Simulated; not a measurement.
# SiF3 radical: one molecule under many settings

How do the results and run time of SiF3 radical respond when the settings are drawn wide?

The runs use an electronic-structure code, Gaussian basis; the settings change from run to run.

## Step 1: The molecule

An earlier PBE0-D4 in a triple-zeta def2 set relaxation fixed the geometry.

SMILES `F[Si](F)F`, 4 atoms, charge 0, spin multiplicity 2.

Atoms are counted from 1 here; the program's logs count them from 0.

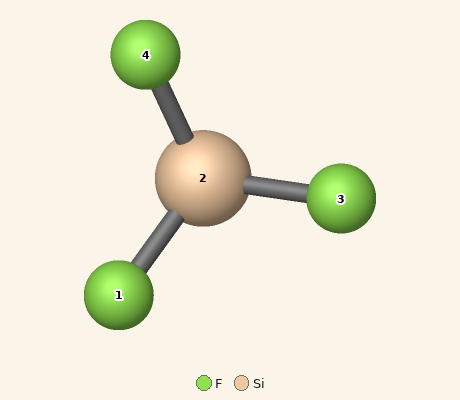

The structure; fluorine green, silicon light orange; atoms are numbered from 1 in the order of the file.

## Step 2: wB97M-V/pcseg-2

Set apart from the defaults: relativity set to scalar.

The input, in.yaml:

```yaml
crystal:
  periodic: [false, false, false]
  atoms:
    - {symbol: F, position_ang: [0.784933, -0.506983, 1.151652]}
    - {symbol: Si, position_ang: [-0.282894, 0.213092, 0.234354]}
    - {symbol: F, position_ang: [-0.994278, -0.892283, -0.644400]}
    - {symbol: F, position_ang: [0.492239, 1.186174, -0.741606]}
basis:
  gaussian: {orbitals: pcseg-2}
magnetization: {spin_polarized: true, initial_magnetization: 1}
hamiltonian: {xc: {name: wB97M-V}, pseudopotentials: {relativity: scalar}}
output: {forces: true}
```

Launch:

```sh
dft run in.yaml --threads 4 --pin off --events-out ev --progress --plain --max-ram 10444MiB
```

What it wrote (excerpt; [...] marks lines left out):

```text
Functional definition: wB97M-V
  name "wB97M-V"
  cite "Mardirossian & Head-Gordon, J. Chem. Phys. 144, 214110 (2016) doi:10.1063/1.4952647"
  cite "Becke, J. Chem. Phys. 107, 8554 (1997) doi:10.1063/1.475007"
  cite "Vydrov & Van Voorhis, J. Chem. Phys. 133, 244103 (2010) doi:10.1063/1.3521275"
  # Of w^i u^j: cxij and so on, Table III.
[...]
  gx(w, u) = 1 - cx + cx01*u + cx10*w
  gss(w, u) = css00 + css04*u^4 + css10*w + css20*w^2 + css43*w^4*u^3
  gos(w, u) = cos00 + cos10*w + (cos20 + cos21*u)*w^2 + (cos60 + cos61*u)*w^6
[...]
      + integral(e_c_pw_mod_opposite_spin*gos(b97_w_opposite, b97_u_opposite)) + vv10(b, c)
723 factors; their error is unknown
126 factors; integrals over basis functions are off by at most 1.8e-5 eV
[...]
mean field -16055.25075792 eV, -590.0195827137 hartree, gradient 1.6e-5 eV, S^2 0.750750; 0 other end points of the search recorded, 0 dependent functions left out
[...]
reference -16055.25079698 eV, -590.0195841490 hartree; 21, 20 occupied and 103, 104 virtual orbitals, 723 factors
Total energy: -16055.25079698 eV, -590.0195841490 hartree
Relativity: scalar
Atom 0 at     0.784933    -0.506983     1.151652 Å, force     0.076721    -0.054699     0.040838 eV/Å
Atom 1 at    -0.282894     0.213092     0.234354 Å, force    -0.110652     0.086207     0.093675 eV/Å
Atom 2 at    -0.994278    -0.892283    -0.644400 Å, force    -0.025688    -0.076687    -0.064191 eV/Å
Atom 3 at     0.492239     1.186174    -0.741606 Å, force     0.059620     0.045180    -0.070322 eV/Å
Dipole moment:    -0.185267     0.139379     0.153368 e Å
```

It took 4.7 s on 4 threads of Arm Neoverse V1, shared host; peak memory 0.39 GiB.

Largest force 0.169 eV/Å, dipole 1.34 D, ⟨S²⟩ 0.751.

## Step 3: B97/cc-pVTZ-DK

Set apart from the defaults: charge +1, multiplicity 1, atoms shaken by 0.08 Å.

The input, in.yaml:

```yaml
crystal:
  periodic: [false, false, false]
  atoms:
    - {symbol: F, position_ang: [0.643937, -0.395842, 1.015303]}
    - {symbol: Si, position_ang: [-0.358763, 0.262954, 0.256061]}
    - {symbol: F, position_ang: [-0.989331, -0.963842, -0.606983]}
    - {symbol: F, position_ang: [0.455450, 1.103205, -0.820515]}
basis:
  gaussian: {orbitals: cc-pVTZ-DK}
total_charge: 1
hamiltonian: {xc: {name: B97}}
```

The command is unchanged.

What it wrote (excerpt; [...] marks lines left out):

```text
Functional definition: B97
  name "B97"
  cite "Becke, J. Chem. Phys. 107, 8554 (1997) doi:10.1063/1.475007"
[...]
      + integral(e_c_pw_opposite_spin*poly(b97_u_opposite, cos0, cos1, cos2))
723 factors; their error is unknown
[...]
mean field -16043.44956946 eV, -589.5858970371 hartree, gradient 3.1e-5 eV, S^2 0.000000; 0 other end points of the search recorded, 0 dependent functions left out
reference -16043.44958518 eV, -589.5858976147 hartree; 20, 20 occupied and 104, 104 virtual orbitals, 723 factors
Total energy: -16043.44958518 eV, -589.5858976147 hartree
Relativity: scalar
```

It took 1.4 s on 4 threads of Arm Neoverse V1, shared host.

## Step 4: PBE-QIDH/cc-pVDZ

This run has coordinates scaled by 1.12, high accuracy.

The input, in.yaml:

```yaml
crystal:
  periodic: [false, false, false]
  atoms:
    - {symbol: F, position_ang: [0.879124, -0.567821, 1.289851]}
    - {symbol: Si, position_ang: [-0.316841, 0.238663, 0.262477]}
    - {symbol: F, position_ang: [-1.113591, -0.999357, -0.721728]}
    - {symbol: F, position_ang: [0.551308, 1.328515, -0.830599]}
basis:
  gaussian: {orbitals: cc-pVDZ}
magnetization: {spin_polarized: true, initial_magnetization: 1}
hamiltonian: {xc: {name: PBE-QIDH}}
accuracy: high
output: {forces: true}
```

The command is unchanged.

What it wrote (excerpt; [...] marks lines left out):

```text
Functional definition: PBE-QIDH
  name "PBE-QIDH"
  cite "Brémond, Sancho-García, Pérez-Jiménez & Adamo, J. Chem. Phys. 141, 031101 (2014) doi:10.1063/1.4890314"
  cite "Perdew, Burke & Ernzerhof, Phys. Rev. Lett. 77, 3865 (1996) doi:10.1103/PhysRevLett.77.3865"
[...]
1189 factors; integrals over basis functions are off by at most 2.8e-9 eV
[...]
mean field -16007.54717964 eV, -588.2665085464 hartree, gradient 5.6e-8 eV, S^2 0.755518; 0 other end points of the search recorded, 0 dependent functions left out
8 core orbitals not correlated: weight in the atoms' cores, before any rotation towards them, 1.000 or more for the frozen orbitals, at most 0.000 for the correlated occupied ones
reference -16007.54718046 eV, -588.2665085768 hartree; 13, 12 occupied and 39, 40 virtual orbitals, 1189 factors
second order -19.93992936 eV of doubles, -0.00000000 eV of singles
[...]
Total energy: -16014.19382358 eV, -588.5107682062 hartree
Atom 0 at     0.879124    -0.567821     1.289851 Å, force    -2.464905     1.657802    -2.185949 eV/Å
Atom 1 at    -0.316841     0.238663     0.262477 Å, force     2.532970    -1.906052    -2.097125 eV/Å
Atom 2 at    -1.113591    -0.999357    -0.721728 Å, force     1.710227     2.562111     2.027638 eV/Å
Atom 3 at     0.551308     1.328515    -0.830599 Å, force    -1.778293    -2.313861     2.255435 eV/Å
Dipole moment:    -0.301753     0.227146     0.249880 e Å
```

Wall time 4.8 s (4 threads of Arm Neoverse V1, shared host); peak memory 0.25 GiB.

Largest force 3.801 eV/Å, dipole 2.18 D, ⟨S²⟩ 0.756.

## Step 5: LC-wPBE/def2-SVPD

Options: restricted open-shell orbitals, high accuracy.

The input, in.yaml:

```yaml
crystal:
  periodic: [false, false, false]
  atoms:
    - {symbol: F, position_ang: [0.784933, -0.506983, 1.151652]}
    - {symbol: Si, position_ang: [-0.282894, 0.213092, 0.234354]}
    - {symbol: F, position_ang: [-0.994278, -0.892283, -0.644400]}
    - {symbol: F, position_ang: [0.492239, 1.186174, -0.741606]}
basis:
  gaussian: {orbitals: def2-SVPD}
magnetization: {spin_polarized: false, initial_magnetization: 1}
hamiltonian: {xc: {name: LC-wPBE}}
accuracy: high
output: {forces: true}
```

Launched as before.

What it wrote (excerpt; [...] marks lines left out):

```text
Functional definition: LC-wPBE
  name "LC-wPBE"
  cite "Vydrov & Scuseria, J. Chem. Phys. 125, 234109 (2006) doi:10.1063/1.2409292"
  cite "Heyd & Scuseria, J. Chem. Phys. 120, 7274 (2004) doi:10.1063/1.1668634"
  cite "Ernzerhof & Perdew, J. Chem. Phys. 109, 3313 (1998) doi:10.1063/1.476928"
  cite "Perdew, Burke & Ernzerhof, Phys. Rev. Lett. 77, 3865 (1996) doi:10.1103/PhysRevLett.77.3865"
  parent pbe
[...]
1775 factors; integrals over basis functions are off by at most 3.1e-9 eV
566 factors; integrals over basis functions are off by at most 1.8e-9 eV
[...]
mean field -16016.37044716 eV, -588.5907576473 hartree, gradient 3.4e-8 eV, S^2 0.750000; 0 other end points of the search recorded, 0 dependent functions left out
[...]
reference -16016.37044716 eV, -588.5907576473 hartree; 21, 20 occupied and 72, 73 virtual orbitals, 1775 factors
Total energy: -16016.37044716 eV, -588.5907576473 hartree
Atom 0 at     0.784933    -0.506983     1.151652 Å, force     0.959168    -0.648988     0.815260 eV/Å
Atom 1 at    -0.282894     0.213092     0.234354 Å, force    -1.026891     0.776471     0.852652 eV/Å
Atom 2 at    -0.994278    -0.892283    -0.644400 Å, force    -0.629730    -0.992870    -0.790324 eV/Å
Atom 3 at     0.492239     1.186174    -0.741606 Å, force     0.697453     0.865386    -0.877589 eV/Å
Dipole moment:    -0.174468     0.131242     0.144417 e Å
```

Run time: 3.4 s. Hardware: 4 threads of Arm Neoverse V1, shared host; peak memory 0.37 GiB.

Largest force 1.544 eV/Å, dipole 1.26 D.

## Step 6: CAM-B3LYP/6-31G

Options: atoms shaken by 0.15 Å, a point charge of 1.00 e beside it, D4 dispersion, the search for lower states set to full.

The input, in.yaml:

```yaml
crystal:
  periodic: [false, false, false]
  atoms:
    - {symbol: F, position_ang: [0.727956, -0.546802, 0.958507]}
    - {symbol: Si, position_ang: [-0.092116, 0.231382, 0.128433]}
    - {symbol: F, position_ang: [-1.042433, -0.754340, -0.640228]}
    - {symbol: F, position_ang: [0.473398, 1.149349, -0.690121]}
basis:
  gaussian: {orbitals: 6-31G, point_charges: [{charge: 1.00, position_ang: [4.875, -0.371, -0.626]}]}
magnetization: {spin_polarized: true, initial_magnetization: 1}
hamiltonian: {xc: {name: CAM-B3LYP}, dispersion: d4}
scf: {lower_state_search: full}
output: {forces: true}
```

Launched as before.

What it wrote (excerpt; [...] marks lines left out):

```text
Functional definition: CAM-B3LYP
  name "CAM-B3LYP"
  cite "Yanai, Tew & Handy, Chem. Phys. Lett. 393, 51 (2004) doi:10.1016/j.cplett.2004.06.011"
  cite "Iikura, Tsuneda, Yanai & Hirao, J. Chem. Phys. 115, 3540 (2001) doi:10.1063/1.1383587"
  cite "Becke, Phys. Rev. A 38, 3098 (1988) doi:10.1103/PhysRevA.38.3098"
  cite "Lee, Yang & Parr, Phys. Rev. B 37, 785 (1988) doi:10.1103/PhysRevB.37.785"
  cite "Vosko, Wilk & Nusair, Can. J. Phys. 58, 1200 (1980) doi:10.1139/p80-159"
[...]
  # Exact exchange under (alpha + beta erf(omega r))/r, Becke's under what is left of 1/r.
[...]
371 factors; integrals over basis functions are off by at most 1.1e-4 eV
177 factors; integrals over basis functions are off by at most 2.0e-6 eV
[...]
mean field -16020.50417957 eV, -588.7426695115 hartree, gradient 2.4e-5 eV, S^2 0.750779; 3 other end points of the search recorded, 0 dependent functions left out
[...]
reference -16020.50427137 eV, -588.7426728851 hartree; 21, 20 occupied and 19, 20 virtual orbitals, 371 factors
Total energy: -16020.55374922 eV, -588.7444911624 hartree
Atom 0 at     0.727956    -0.546802     0.958507 Å, force    10.898190    -9.544272     9.297246 eV/Å
Atom 1 at    -0.092116     0.231382     0.128433 Å, force   -19.484239    -2.580523     7.469358 eV/Å
Atom 2 at    -1.042433    -0.754340    -0.640228 Å, force    -1.962008    -2.693567    -2.451179 eV/Å
Atom 3 at     0.473398     1.149349    -0.690121 Å, force    10.509416    14.826434   -14.330082 eV/Å
Dipole moment:     0.016928     0.169023     0.072873 e Å
```

Run time: 1.2 s. Hardware: 4 threads of Arm Neoverse V1, shared host.

Largest force 23.144 eV/Å, dipole 0.89 D, ⟨S²⟩ 0.751.

## Step 7: r2SCANh/def2-TZVP

This run has multiplicity 4, restricted open-shell orbitals, D3(BJ) dispersion.

The input, in.yaml:

```yaml
crystal:
  periodic: [false, false, false]
  atoms:
    - {symbol: F, position_ang: [0.784933, -0.506983, 1.151652]}
    - {symbol: Si, position_ang: [-0.282894, 0.213092, 0.234354]}
    - {symbol: F, position_ang: [-0.994278, -0.892283, -0.644400]}
    - {symbol: F, position_ang: [0.492239, 1.186174, -0.741606]}
basis:
  gaussian: {orbitals: def2-TZVP}
magnetization: {spin_polarized: false, initial_magnetization: 3}
hamiltonian: {xc: {name: r2SCANh}, dispersion: d3bj}
```

Same command.

What it wrote (excerpt; [...] marks lines left out):

```text
Warning: the engine holds no damping parameters fitted to this dispersion correction and functional, so the run takes those fitted to r2scanh beside the three-body term, which d3bj leaves out (hamiltonian.dispersion, under Limitations)
Functional definition: r2SCANh
  name "r2SCANh"
  cite "Bursch, Neugebauer, Ehlert & Grimme, J. Chem. Phys. 156, 134105 (2022) doi:10.1063/5.0086040"
  cite "Furness, Kaplan, Ning, Perdew & Sun, J. Phys. Chem. Lett. 11, 8208 (2020) doi:10.1021/acs.jpclett.0c02405"
  cite "Furness, Kaplan, Ning, Perdew & Sun, J. Phys. Chem. Lett. 11, 9248 (2020) doi:10.1021/acs.jpclett.0c03077"
  parent r2scan
[...]
720 factors; their error is unknown
[...]
mean field -16020.46063373 eV, -588.7410692312 hartree, gradient 9.5e-6 eV, S^2 3.750000; 11 other end points of the search recorded, 0 dependent functions left out
reference -16020.46064669 eV, -588.7410697078 hartree; 22, 19 occupied and 108, 111 virtual orbitals, 720 factors
Total energy: -16020.47292049 eV, -588.7415207615 hartree
```

Run time: 23 s. Hardware: 4 threads of Arm Neoverse V1, shared host; peak memory 0.41 GiB.

## Step 8: wB97/STO-3G

Set apart from the defaults: high accuracy.

Changes to in.yaml since step 7:

```diff
@@ -8,4 +8,6 @@
 basis:
-  gaussian: {orbitals: def2-TZVP}
-magnetization: {spin_polarized: false, initial_magnetization: 3}
-hamiltonian: {xc: {name: r2SCANh}, dispersion: d3bj}
+  gaussian: {orbitals: STO-3G}
+magnetization: {spin_polarized: true, initial_magnetization: 1}
+hamiltonian: {xc: {name: wB97}}
+accuracy: high
+output: {forces: true}
```

The command is unchanged.

What it wrote (excerpt; [...] marks lines left out):

```text
Functional definition: wB97
  name "wB97"
  cite "Chai & Head-Gordon, J. Chem. Phys. 128, 084106 (2008) doi:10.1063/1.2834918"
  cite "Becke, J. Chem. Phys. 107, 8554 (1997) doi:10.1063/1.475007"
[...]
  # The coefficients of nought are those of the uniform gas.
[...]
      + integral(e_c_pw_opposite_spin*poly(b97_u_opposite, 1, cos1, cos2, cos3, cos4))
460 factors; integrals over basis functions are off by at most 2.2e-8 eV
201 factors; integrals over basis functions are off by at most 1.1e-9 eV
[...]
mean field -15816.97041109 eV, -581.2629414801 hartree, gradient 7.5e-8 eV, S^2 0.752908; 0 other end points of the search recorded, 0 dependent functions left out
[...]
reference -15816.97041079 eV, -581.2629414688 hartree; 21, 20 occupied and 3, 4 virtual orbitals, 460 factors
Total energy: -15816.97041079 eV, -581.2629414688 hartree
Atom 0 at     0.784933    -0.506983     1.151652 Å, force     1.846387    -1.274173     1.007772 eV/Å
Atom 1 at    -0.282894     0.213092     0.234354 Å, force    -2.621824     1.978992     2.174580 eV/Å
Atom 2 at    -0.994278    -0.892283    -0.644400 Å, force    -0.658500    -1.816740    -1.522688 eV/Å
Atom 3 at     0.492239     1.186174    -0.741606 Å, force     1.433937     1.111921    -1.659663 eV/Å
Dipole moment:    -0.105602     0.079381     0.087375 e Å
```

Wall time 3.5 s (4 threads of Arm Neoverse V1, shared host); peak memory 0.43 GiB.

Largest force 3.939 eV/Å, dipole 0.76 D, ⟨S²⟩ 0.753.

## Step 9: RPA/cc-pCVTZ

Set apart from the defaults: restricted open-shell orbitals, finite nuclei, correlated electrons set to all.

Changes to in.yaml since step 8:

```diff
@@ -8,6 +8,5 @@
 basis:
-  gaussian: {orbitals: STO-3G}
-magnetization: {spin_polarized: true, initial_magnetization: 1}
-hamiltonian: {xc: {name: wB97}}
-accuracy: high
-output: {forces: true}
+  gaussian: {orbitals: cc-pCVTZ, nuclear_model: gaussian}
+magnetization: {spin_polarized: false, initial_magnetization: 1}
+hamiltonian: {xc: {name: HF}}
+correlation: {method: rpa, electrons: all}
```

Launched as before.

What it wrote:

```text
Functional definition: HF
  name "HF"
  cite "Fock, Z. Phys. 61, 126 (1930) doi:10.1007/BF01340294"
  parent pbe
  exchange = exact_x
  correlation = 0
1152 factors; integrals over basis functions are off by at most 5.6e-4 eV
mean field evaluation 1: about -15984.9302 eV, gradient 4.0e1 eV
mean field evaluation 2: about -15984.9494 eV, gradient 4.0e1 eV
mean field evaluation 4: about -15987.9598 eV, gradient 1.9e0 eV
mean field evaluation 8: about -15987.9913 eV, gradient 3.5e-5 eV
mean field -15987.99126087 eV, -587.5478417872 hartree, gradient 6.6e-6 eV, S^2 0.750000; 0 other end points of the search recorded, 0 dependent functions left out
mean field evaluation 16: about -15988.0049 eV, gradient 7.5e-1 eV
reference -15987.99126087 eV, -587.5478417872 hartree; 21, 20 occupied and 167, 168 virtual orbitals, 1152 factors
Total energy: -16033.42624800 eV, -589.2175467673 hartree
```

Run time: 3.8 s. Hardware: 4 threads of Arm Neoverse V1, shared host; peak memory 0.42 GiB.

## Step 10: HSE06/def2-TZVPD

This run has a grid of angular degree 47, relativity set to scalar.

The input, in.yaml:

```yaml
crystal:
  periodic: [false, false, false]
  atoms:
    - {symbol: F, position_ang: [0.784933, -0.506983, 1.151652]}
    - {symbol: Si, position_ang: [-0.282894, 0.213092, 0.234354]}
    - {symbol: F, position_ang: [-0.994278, -0.892283, -0.644400]}
    - {symbol: F, position_ang: [0.492239, 1.186174, -0.741606]}
basis:
  gaussian: {orbitals: def2-TZVPD, final_grid: {core_spheres: 20, valence_spheres: 16, degree: 47}}
magnetization: {spin_polarized: true, initial_magnetization: 1}
hamiltonian: {xc: {name: HSE06}, pseudopotentials: {relativity: scalar}}
```

Launched as before.

What it wrote (excerpt; [...] marks lines left out):

```text
Functional definition: HSE06
  name "HSE06"
  cite "Heyd, Scuseria & Ernzerhof, J. Chem. Phys. 118, 8207 (2003) doi:10.1063/1.1564060"
  cite "Krukau, Vydrov, Izmaylov & Scuseria, J. Chem. Phys. 125, 224106 (2006) doi:10.1063/1.2404663"
  cite "Heyd & Scuseria, J. Chem. Phys. 120, 7274 (2004) doi:10.1063/1.1668634"
  cite "Ernzerhof & Perdew, J. Chem. Phys. 109, 3313 (1998) doi:10.1063/1.476928"
  cite "Perdew, Burke & Ernzerhof, Phys. Rev. Lett. 77, 3865 (1996) doi:10.1103/PhysRevLett.77.3865"
  parent pbe
[...]
  # The whole range is PBE's own exchange, as in plane waves. The composition of these papers is wPBEh.
[...]
887 factors; their error is unknown
57 factors; integrals over basis functions are off by at most 1.7e-5 eV
[...]
mean field -16046.07955695 eV, -589.6825472947 hartree, gradient 2.8e-5 eV, S^2 0.751108; 0 other end points of the search recorded, 0 dependent functions left out
reference -16046.07961388 eV, -589.6825493868 hartree; 21, 20 occupied and 142, 143 virtual orbitals, 887 factors
Total energy: -16046.07961388 eV, -589.6825493868 hartree
Relativity: scalar
```

Wall time 2.9 s (4 threads of Arm Neoverse V1, shared host); peak memory 0.44 GiB.

⟨S²⟩ 0.751.

## Step 11: The runs in one table

```csv
level,charge,multiplicity,geometry,functions,energy (eV),time
wB97M-V/pcseg-2,0,2,relaxed,124,-16055.251,4.7 s
B97/cc-pVTZ-DK,1,1,shaken,124,-16043.450,1.4 s
PBE-QIDH/cc-pVDZ,0,2,scaled,60,-16014.194,4.8 s
LC-wPBE/def2-SVPD,0,2,relaxed,93,-16016.370,3.4 s
CAM-B3LYP/6-31G,0,2,"shaken, point charge",40,-16020.554,1.2 s
r2SCANh/def2-TZVP,0,4,relaxed,130,-16020.473,23 s
wB97/STO-3G,0,2,relaxed,24,-15816.970,3.5 s
RPA/cc-pCVTZ,0,2,relaxed,188,-16033.426,3.8 s
HSE06/def2-TZVPD,0,2,relaxed,163,-16046.080,2.9 s
```

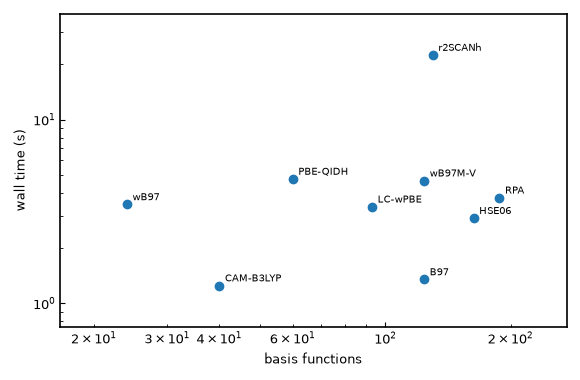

Wall time against the number of basis functions (shared host).

## Step 12: Outcome

| quantity | value |
| --- | --- |
| runs | 9 |
| quickest | CAM-B3LYP/6-31G, 1.2 s |
| slowest | r2SCANh/def2-TZVP, 23 s |
| spread of total energies, same state and geometry | 238.3 eV |
| dipole, same state and geometry | 0.76 to 1.34 D |

**Reading.** Run time spans a factor of 18, from CAM-B3LYP/6-31G to r2SCANh/def2-TZVP. The jobs differ in tasks and options as well as level. The totals spread over 238 eV; they can't be compared across methods or bases. Some of these runs are scalar-relativistic and others not, which shifts the totals of all-electron atoms past neon by eV; core potentials, where a basis has them, take the core out of the total altogether. At the PBE0-D4/def2-TZVP geometry and in the same state, runs without warnings or point charges leave forces up to 3.94 eV/Å (wB97/STO-3G). At that geometry and state the dipole changes by 76 % between the lowest and highest value.
